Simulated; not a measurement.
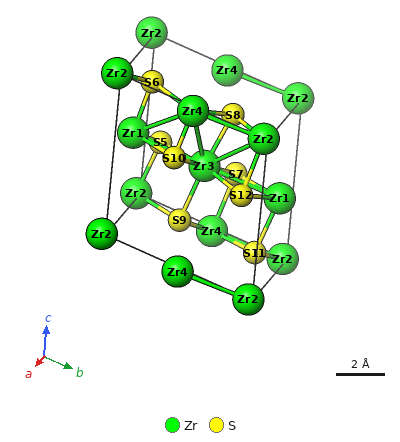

Figure 1. The input geometry (ball-and-stick view of the cell of the calculation, set on other vectors, seen slightly off an axis; atoms are numbered from 1 in the order of the input).

## Single-point calculation of ZrS2

ZrS2 (P1, 12 atoms in the cell), computed with DFT PBE+D3(BJ), scalar-relativistic, plane waves, PAW, no spin polarisation.

The structure derives from an entry of the Crystallography Open Database. It belongs to a series of runs on one base structure; here: all atoms moved at random (sigma 0.1 A a component), cell strained at random (sigma 0.03). Figures and captions count atoms from 1; the log counts them from 0 in places.

### The input
```yaml
crystal:
  lattice:
    - [1.844185711, -3.1627281554, 5.7889955029]
    - [1.8954713899, -2.9588859413, -5.693152166]
    - [3.3442999983, 5.8933545671, -0.128419389]
  atoms:
    - { symbol: Zr, position: [0.5222346625, 0.5141520664, 0.0197441085] }
    - { symbol: Zr, position: [-0.0040180167, 0.9973808638, -0.0255613758] }
    - { symbol: Zr, position: [0.5105776246, 0.5023136098, 0.5045792055] }
    - { symbol: Zr, position: [-0.0351046643, 0.9725419207, 0.4890649337] }
    - { symbol: S, position: [0.4373829719, 0.2140484701, 0.1449470886] }
    - { symbol: S, position: [0.9346186535, 0.6858709903, 0.1465214235] }
    - { symbol: S, position: [0.4443632611, 0.1920178001, 0.6520986816] }
    - { symbol: S, position: [0.9556967163, 0.6918171838, 0.6962883073] }
    - { symbol: S, position: [0.0470885096, 0.2833086861, 0.3318594753] }
    - { symbol: S, position: [0.5851058025, 0.8192638496, 0.3641752797] }
    - { symbol: S, position: [0.0657115223, 0.3177082171, 0.8499570199] }
    - { symbol: S, position: [0.5363429567, 0.8095763421, 0.8263258522] }
basis:
  ecutwfc: 420
kpoints:
  mp_grid: { grid: [6, 6, 6] }
hamiltonian:
  xc: pbe
  dispersion: d3bj
scf:
  occupations: { method: gaussian, width: 0.05 }
output:
  forces: true
  stress: true
  eigenvalues: true
```

Launched with:
```bash
dft run input.yaml --threads 2 --pin off --max-ram 5120MiB --backend cpu --events-out ev --progress --plain --runs-dir out
```

### The program's output
```
Engine: dft, x86_64-unknown-linux-gnu
Pseudopotentials: kind: paw
Pseudopotential: Zr, paw, valence charge 12, recommended cutoff 420 eV (normal), Zr.paw
Pseudopotential: S, paw, valence charge 6, recommended cutoff 420 eV (normal), S.paw
Functional definition: PBE
  parameter kappa = 0.804
  parameter beta = 0.06672455060314922
  exchange = pbe_x(kappa = kappa, mu = beta*pi^2/3)
  correlation = pbe_c(beta = beta)
Crystal: 12 atoms, lattice volume = 243.975 Å³
Basis set: ecut = 420 eV, 4761 PW (Γ), exchange–correlation on 96×90×96 points (8 copies of the dense FFT grid, shifted against one another)
Bands: 60, of which v1, the nominal top of the filled ones, is band 48 counted from 1 (47 counted from 0)
Symmetry: 1 space group operations
Space group: P1 (ITA 1), of the structure as read, at distance tolerance 6.2e-5 Å
k-points: 112 of 216 (time reversal used)
Non-local potential: Zr, projectors of the file, l = 0: 3, l = 1: 2, l = 2: 2, l = 3: 2
Non-local potential: S, projectors of the file, l = 0: 2, l = 1: 2, l = 2: 2
PAW form: soft (Blöchl's): semilocal exchange-correlation on the pseudo side does not see the compensation charge
PAW one-centre angular grid: Zr, 590 points (default); XC on 64 Gauss nodes
PAW one-centre angular grid: S, 110 points (default); XC on 64 Gauss nodes
Initial density: superposition of atomic densities (neutral atoms: chi_scale 0, normalization atom), corrected by the library's trained network
Initial wavefunctions: pseudopotential atomic-orbital guess
Functional: x = pbe(κ = 0.804, μ = 0.2195149727645171), c = pbe(β = 0.06672455060314922)
SCF iter   1: F=—  HF=-23971.450153 eV  |F-HF|=—  |Δ(HF+E_count)|=         —  Δρ=2.79e-3  dr2=2.75e-2  ethr=1.77e-3  ⟨swp⟩=6.2  Hψ=27245  notcnv=0  defer=64
preconditioner: auto → Resta (q_TF=auto, 2.335 Å⁻¹)  ε∞=7.0  [insulator: Δε(μ)=0.570 eV  Ē_g=7.741 eV  σ=0.050 eV  W_gap=1.00  n_scr=52 (ndim 8)  ℏωp=19.0 eV  f_vac=0.011  D(μ)=0.00/eV (n_scr^D=0)  ε∞_Penn≈7.0]
SCF iter   2: F=—  HF=-23971.438089 eV  |F-HF|=—  |Δ(HF+E_count)|=   1.21e-2  Δρ=1.44e-3  dr2=6.27e-3  ethr=2.87e-5  ⟨swp⟩=2.2  Hψ=13080  notcnv=0  defer=156
SCF iter   3: F=—  HF=-23971.437964 eV  |F-HF|=—  |Δ(HF+E_count)|=   1.25e-4  Δρ=2.98e-4  dr2=3.26e-4  ethr=6.53e-6  ⟨swp⟩=2.0  Hψ=8667  notcnv=0
automatic band count: iteration 3 solves 56 bands in place of 60: the levels show a gap, and the empty bands left out lie too high to hold charge; the band table lists the bands solved (type scf.n_extra_bands for more)
SCF iter   4: F=—  HF=-23971.438003 eV  |F-HF|=—  |Δ(HF+E_count)|=   3.92e-5  Δρ=1.19e-4  dr2=6.97e-5  ethr=3.40e-7  ⟨swp⟩=2.0  Hψ=9191  notcnv=0
SCF iter   5: F=—  HF=-23971.437805 eV  |F-HF|=—  |Δ(HF+E_count)|=   1.98e-4  Δρ=4.53e-5  dr2=7.58e-6  ethr=7.26e-8  ⟨swp⟩=2.0  Hψ=8675  notcnv=0
SCF iter   6: F=—  HF=-23971.437807 eV  |F-HF|=—  |Δ(HF+E_count)|=   2.41e-6  Δρ=1.29e-5  dr2=8.17e-7  ethr=7.90e-9  ⟨swp⟩=2.0  Hψ=9153  notcnv=0
SCF iter   7: F=-23971.437808 eV  HF=-23971.437808 eV  |F-HF|=3.32e-8  |Δ(HF+E_count)|=   5.18e-7  Δρ=3.93e-6  dr2=7.02e-8  ethr=1.04e-10  ⟨swp⟩=7.9  Hψ=29632  notcnv=0
SCF 1 converged in 7 iterations: F = -23971.437808 eV  dr2 = 7.02e-8
  greatest PAW one-centre occupation: 0.996 electrons in one spin orbital (limit 2), on the Zr atom at site 3 (counted from 0), in its partial waves of l = 0
```

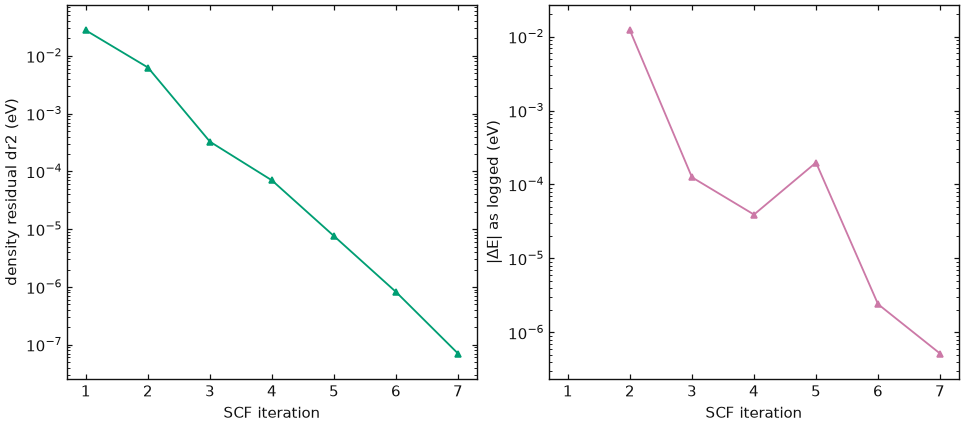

Figure 2. Convergence of the self-consistent field: density residual dr2 and size of the energy change against the SCF iteration. The residual falls at every step.

```
SCF converged after 7 iterations
Free energy (F): -23971.437808 eV
Harris-Foulkes:  -23971.437808 eV  (|F-HF|=3.32e-8)
Internal energy: -23971.437808 eV  (E = F + TS)
E sigma→0 (E₀):  -23971.437808 eV
Fermi energy:    8.913268 eV
--- Per-component energies (eV) ---
  E_band       = -525.668594
  E_kinetic    = 2227.293453
  E_local      = -5064.002547  (includes V_loc(G=0)·N_el)
  E_nonlocal   = 542.487513
  E_hartree    = 1806.669616
  E_xc         = -1440.461814
  E_vxc        = -1485.315536  (∫ρ·V_xc dr)
  E_paw        = -16617.901958  (= ΣΔE_a)
  E_vpaw       = -359.471618  (= ΣTr[D̂ρ^β])
  E_aug_tail   = 0.000108  (compensation charges beyond the density's cutoff)
  E_ewald      = -5420.839087
  E_disp       = -4.683090  (pairwise vdW)
  E_smearing   = -0.000000  (= −TS)
  E_closure    = -0.000000  (closes the sum)
  Σ components = -23971.437808   (vs F -23971.437808, Δ=0.00e0)
--- Forces (eV/Å), atoms counted from 1 ---
  atom   1  Zr    -2.41921124    -1.99915519    -1.71729901
  atom   2  Zr     1.69572091     2.08557176    -1.99483657
  atom   3  Zr    -0.60604637     2.46442621    -0.22927167
  atom   4  Zr     4.51311401    -4.15661311     3.40810853
  atom   5  S      0.42812467     1.96114249     3.14892253
  atom   6  S      1.75875370    -0.01432150     1.73467301
  atom   7  S      0.53308669     0.31576436     0.59769024
  atom   8  S     -1.38088707    -1.30472701     1.89291843
  atom   9  S      0.31661862    -0.11502970    -0.95888320
  atom  10  S     -3.76232761     1.38118377    -4.81170337
  atom  11  S     -0.86217164    -0.59755892    -1.13958593
  atom  12  S     -0.21475318    -0.02070359     0.06940943
  max |Σ_I F_I| component: 1.42e-4 eV/Å
--- Stress (GPa, compression-positive) ---
       14.074988      -0.030738       4.834115
       -0.030738      17.169956       0.554040
        4.834115       0.554040      12.083399
  P = ⅓ Tr σ = 14.4428 GPa (144.428 kbar)
--- Band table (eV; the first three rows and the last of 112) ---
  k-point 0: bands = ["-40.0909", "-39.9331", "-39.8800", "-39.8340", "-18.5571", "-18.4329", "-18.3782", "-18.2375", "-18.2069", "-18.0835", "-18.0605", "-18.0099", "-17.9900", "-17.9634", "-17.9099", "-17.8247", "-4.7978", "-3.9592", "-3.6947", "-3.4790", "-2.7730", "-2.6842", "-2.6545", "-2.6212", "3.3080", "3.3988", "3.4897", "3.6089", "4.7875", "4.9287", "5.0956", "5.2011", "5.2837", "5.3923", "5.5460", "5.8252", "5.9800", "6.1067", "6.2374", "6.7687", "7.1627", "7.4756", "7.5724", "7.6395", "7.8814", "8.1912", "8.3358", "8.6407", "9.1861", "9.4146", "9.7925", "9.9521", "10.6146", "10.8253", "11.9508", "12.1382"]
  k-point 1: bands = ["-40.0905", "-39.9324", "-39.8809", "-39.8343", "-18.5451", "-18.4089", "-18.3573", "-18.2306", "-18.2066", "-18.0888", "-18.0712", "-18.0234", "-17.9940", "-17.9724", "-17.9174", "-17.8455", "-4.7122", "-3.9490", "-3.6739", "-3.4658", "-2.8208", "-2.7695", "-2.7057", "-2.6313", "3.4353", "3.5377", "3.6362", "3.8378", "4.7111", "4.8343", "4.9877", "5.1333", "5.2815", "5.4414", "5.5966", "5.8782", "5.9824", "6.1136", "6.2331", "6.8411", "7.0941", "7.1707", "7.4275", "7.5658", "7.6481", "8.0055", "8.1335", "8.6055", "9.4129", "9.5405", "9.8403", "10.1695", "10.6054", "10.8404", "11.9162", "12.0923"]
  k-point 2: bands = ["-40.0899", "-39.9307", "-39.8828", "-39.8348", "-18.5199", "-18.3454", "-18.3080", "-18.2144", "-18.2066", "-18.1228", "-18.0906", "-18.0528", "-18.0059", "-17.9812", "-17.9479", "-17.8792", "-4.4812", "-3.9790", "-3.6340", "-3.4337", "-2.9922", "-2.8550", "-2.8065", "-2.6685", "3.7489", "3.9095", "4.0201", "4.2753", "4.5864", "4.6458", "4.9440", "5.0511", "5.2592", "5.4737", "5.6315", "5.6555", "6.0155", "6.2023", "6.3054", "6.5930", "6.7430", "6.9806", "7.1067", "7.2719", "7.3846", "7.6997", "7.7804", "8.5595", "9.8158", "9.9148", "10.1193", "10.4320", "10.6007", "10.9067", "11.7094", "11.8988"]
  k-point 111: bands = ["-40.0895", "-39.9298", "-39.8838", "-39.8350", "-18.5068", "-18.2860", "-18.2808", "-18.2227", "-18.2060", "-18.1393", "-18.1090", "-18.0743", "-18.0130", "-17.9823", "-17.9724", "-17.8900", "-4.0946", "-3.8908", "-3.6557", "-3.3712", "-3.1445", "-3.1128", "-2.9649", "-2.7945", "4.0722", "4.1549", "4.2501", "4.4292", "4.5775", "4.7924", "5.1207", "5.1850", "5.3317", "5.3973", "5.6007", "5.6608", "5.8947", "5.9610", "6.0475", "6.4848", "6.5065", "6.6392", "7.0513", "7.1930", "7.2919", "7.5332", "7.5940", "8.0127", "9.9764", "10.1282", "10.3267", "10.7408", "11.0192", "11.1846", "11.5731", "11.9739"]
```

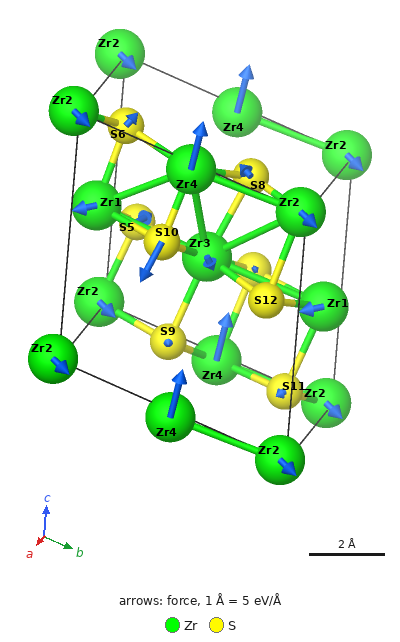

Figure 3. Forces on the atoms as blue arrows (ball-and-stick view of the cell of the calculation, set on other vectors, seen slightly off an axis; atoms are numbered from 1 in the order of the input); the smallest are left out. The largest act on Zr4 (7.02 eV/Å); S10 (6.26 eV/Å); S5 (3.73 eV/Å); Zr1 (3.58 eV/Å), among others. The geometry is not a stationary point of this energy.

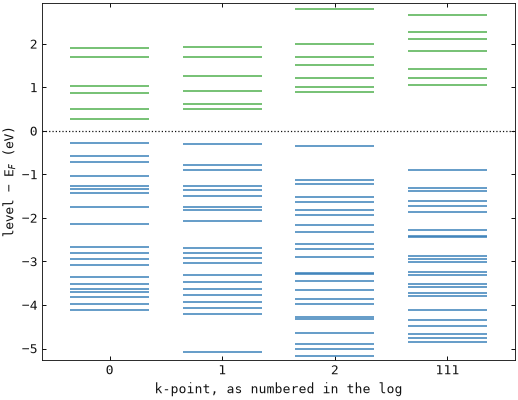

Figure 4. Kohn–Sham levels near the Fermi level (dotted) at the few k-points that the log prints; levels within 0.02 eV of each other stand side by side. Among these points the highest filled and lowest empty levels are 0.55 eV apart, which is the gap on the mesh.

### Summary

```csv
quantity,value
outcome,converged
space group (tolerance 0.01 Å),P1 (1)
electrons treated,96
free energy,−23971.4378 eV
Fermi energy,8.913 eV
gap on the k-point mesh,0.55 eV
pressure,14.44 GPa
largest force (length of the vector),7.019 eV/Å
hardware,"2 threads of AMD EPYC (Zen 3), 64 GiB of memory available, shared host"
wall time,1.8 min (CPU time 3.5 min)
peak memory,1.3 GiB
```

### Remarks

The cell is under a pressure of 14.4 GPa at this level, so it is not at its equilibrium volume.
